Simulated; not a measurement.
**CO2: geometry relaxation**

The run: geometry relaxation of CO2. Method and program: RKS PBE0-D4/def2-TZVP.

Figures and captions count atoms from 1; the log counts them from 0 in places.

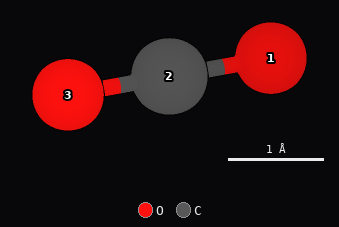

Fig. 1: The input geometry (ball-and-stick view, seen at a tilt; atoms are numbered from 1 in the order of the input).

The input:
```yaml
crystal:
  periodic: [false, false, false]
  atoms:
    - {symbol: O, position_ang: [-0.914060, -0.044438, -1.149244]}
    - {symbol: C, position_ang: [0.000246, 0.049621, -1.853589]}
    - {symbol: O, position_ang: [0.911353, 0.143430, -2.558036]}
basis:
  gaussian: {orbitals: def2-TZVP}
hamiltonian: {xc: pbe0, dispersion: d4}
relax: {f_tol: 0.005, max_steps: 200}
```

Machine: 4 threads of Intel Xeon @ 2.50GHz, 31 GiB of memory available, shared host.

Run as:
```bash
dft run in.yaml --threads 4 --pin off --events-out ev --progress --plain --max-ram 9574MiB
```

Output:
```
Functional definition: PBE0
  name "PBE0"
  cite "Adamo & Barone, J. Chem. Phys. 110, 6158 (1999) doi:10.1063/1.478522"
  cite "Perdew, Burke & Ernzerhof, Phys. Rev. Lett. 77, 3865 (1996) doi:10.1103/PhysRevLett.77.3865"
  parent pbe
  parameter a = 0.25
  parameter kappa = 0.804
  parameter beta = 0.06672455060314922
  exchange = (1 - a)*pbe_x(kappa = kappa, mu = beta*pi^2/3) + a*exact_x
  correlation = pbe_c(beta = beta)
482 factors; their error is unknown
mean field evaluation 1: about -5125.1487 eV, gradient 4.7e1 eV
mean field evaluation 2: about -5121.0877 eV, gradient 6.9e1 eV
mean field evaluation 4: about -5128.4135 eV, gradient 7.3e-1 eV
mean field evaluation 8: about -5128.4155 eV, gradient 7.3e-3 eV
mean field evaluation 16: about -5128.4363 eV, gradient 1.2e-5 eV
mean field -5128.43627422 eV, -188.4665568986 hartree, gradient 1.2e-5 eV, S^2 0.000000; 0 other end points of the search recorded, 0 dependent functions left out
the calculation of the forces begins
reference -5128.43628914 eV, -188.4665574470 hartree; 11, 11 occupied and 82, 82 virtual orbitals, 482 factors
relax step   1: F+E_penalty+E_count = -5128.45802569 eV  Δ(F+E_penalty+E_count) = +0.000e0 eV  max|allowed force component| = 1.988e-1 eV/Å  Δτ_max = 0.0000 Å  (25 SCF iters, accepted)
these checks for a lower state are left out or cut short: starts, cluster_reference, orbital_swaps, neighbouring_geometries, increment
482 factors; their error is unknown
mean field -5128.43642233 eV, -188.4665623416 hartree, gradient 2.2e-5 eV, S^2 0.000000; 0 other end points of the search recorded, 0 dependent functions left out
the calculation of the forces begins
reference -5128.43643726 eV, -188.4665628901 hartree; 11, 11 occupied and 82, 82 virtual orbitals, 482 factors
relax step   2: F+E_penalty+E_count = -5128.45817368 eV  Δ(F+E_penalty+E_count) = -1.480e-4 eV  max|allowed force component| = 3.815e-2 eV/Å  Δτ_max = 0.0007 Å  (30 SCF iters, accepted)
these checks for a lower state are left out or cut short: starts, cluster_reference, orbital_swaps, neighbouring_geometries, increment
482 factors; their error is unknown
mean field evaluation 32: about -5128.4364 eV, gradient 1.3e-5 eV
mean field -5128.43643155 eV, -188.4665626804 hartree, gradient 1.3e-5 eV, S^2 0.000000; 0 other end points of the search recorded, 0 dependent functions left out
the calculation of the forces begins
reference -5128.43644647 eV, -188.4665632288 hartree; 11, 11 occupied and 82, 82 virtual orbitals, 482 factors
relax step   3: F+E_penalty+E_count = -5128.45818289 eV  Δ(F+E_penalty+E_count) = -9.208e-6 eV  max|allowed force component| = 3.221e-4 eV/Å  Δτ_max = 0.0006 Å  (30 SCF iters, accepted)
```

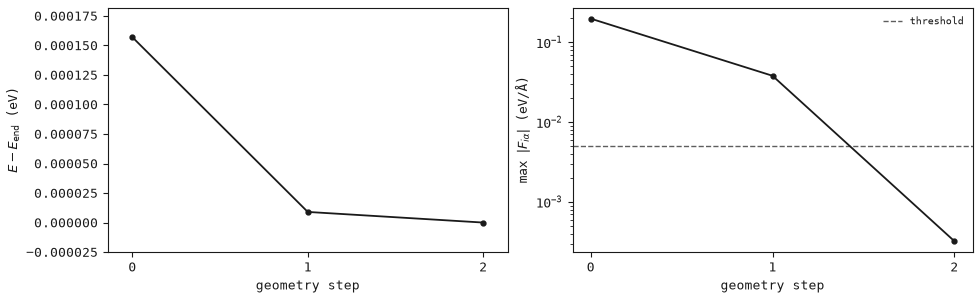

Fig. 2: Progress of the relaxation, step by step (the first geometry is step 0 here and step 1 in the log). No atom moves by more than 0.005 Å after the best rigid fit. After 2 geometry steps the energy has fallen by next to nothing (0.0 eV). The largest force component goes from 0.2 to 0.00032 eV/Å.

```
482 factors; their error is unknown
mean field -5128.43643155 eV, -188.4665626804 hartree, gradient 1.3e-5 eV, S^2 0.000000; 1 other end points of the search recorded, 0 dependent functions left out
the calculation of the forces begins
reference -5128.43644647 eV, -188.4665632288 hartree; 11, 11 occupied and 82, 82 virtual orbitals, 482 factors
Total energy: -5128.45819782 eV, -188.4673625759 hartree
Atom 0 at    -0.913571    -0.044401    -1.149193 Å, force     0.000264     0.000027    -0.000192 eV/Å
Atom 1 at    -0.000820     0.049538    -1.853622 Å, force     0.000058     0.000007    -0.000069 eV/Å
Atom 2 at     0.911930     0.143476    -2.558054 Å, force    -0.000322    -0.000034     0.000261 eV/Å
Dipole moment:    -0.000000    -0.000000     0.000001 e Å
```

Trajectory as extended XYZ (Å, eV, eV/Å), 3 frames, from step=1 to step=3:
```
3
Properties=species:S:1:pos:R:3:forces:R:3 step=1 energy=-5128.45803
O    -0.9141   -0.0444   -1.1492    0.0943   0.0094  -0.0629
C     0.0002    0.0496   -1.8536   -0.1988  -0.0199   0.1339
O     0.9114    0.1434   -2.5580    0.1045   0.0105  -0.0710
3
Properties=species:S:1:pos:R:3:forces:R:3 step=2 energy=-5128.45817
O    -0.9138   -0.0444   -1.1494    0.0190   0.0017  -0.0067
C    -0.0004    0.0496   -1.8533   -0.0382  -0.0034   0.0134
O     0.9117    0.1435   -2.5582    0.0191   0.0017  -0.0068
3
Properties=species:S:1:pos:R:3:forces:R:3 step=3 energy=-5128.45818
O    -0.9136   -0.0444   -1.1492    0.0003   0.0000  -0.0002
C    -0.0008    0.0495   -1.8536    0.0001   0.0000  -0.0001
O     0.9119    0.1435   -2.5581   -0.0003   0.0000   0.0003
```

Results in brief:

| quantity | value |
| --- | --- |
| outcome | converged |
| total energy | −5128.4582 eV |
| mean-field energy | −5128.4364 eV |
| dispersion energy | −0.0218 eV |
| SCF solution under orbital rotations | stable |
| largest force (length of the vector) at the end | under 0.001 eV/Å |
| dipole moment | 0.00 D |
| wall time | 2 s (CPU time 6.2 s) |
| peak memory | 0.44 GiB |
